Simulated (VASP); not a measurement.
# SrMn₂As₂: density of states by spin

SrMn₂As₂, trigonal, space group P3̄m1 (No. 164); a = 4.342 Å and c = 7.358 Å. Calculated in VASP with the r²SCAN functional (11 × 11 × 6 k-points). Moments: Mn 4.4 μB, all in one direction; whether another order lies lower isn't shown here. The curves are smoothed (Gaussian, σ = 0.1 eV). Projections count the spheres around the atoms.

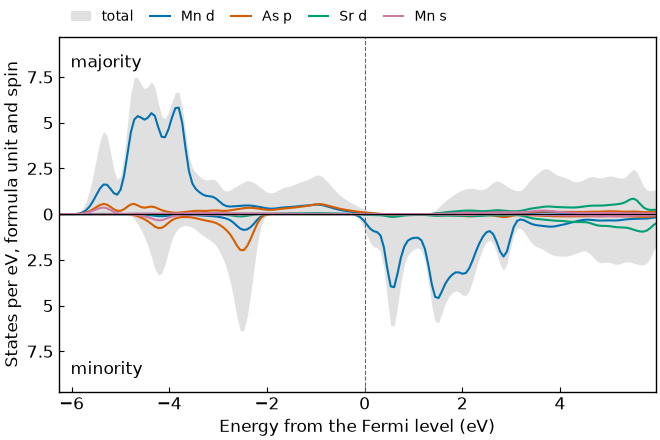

Filled majority states outnumber filled minority ones by 9.91 per formula unit: that is the net spin moment in μB. At the Fermi level the two spins have 0.21 (majority) and 0.67 (minority) states per eV and formula unit. Minority states prevail there. Averaged over filled and empty states, the Mn d states of the two spins are centred at −3.7 and 1.6 eV, an exchange splitting of 5.3 eV. Another magnetic order would change the states at the Fermi level.

Run time: 9.2 min on 4 MPI ranks of AMD EPYC 7R43 (Zen 3), shared host (VASP, SCF and DOS, r2SCAN, spin-polarised, SrMn2As2, 5 atoms, k-mesh 11×11×6, cutoff 400 eV).
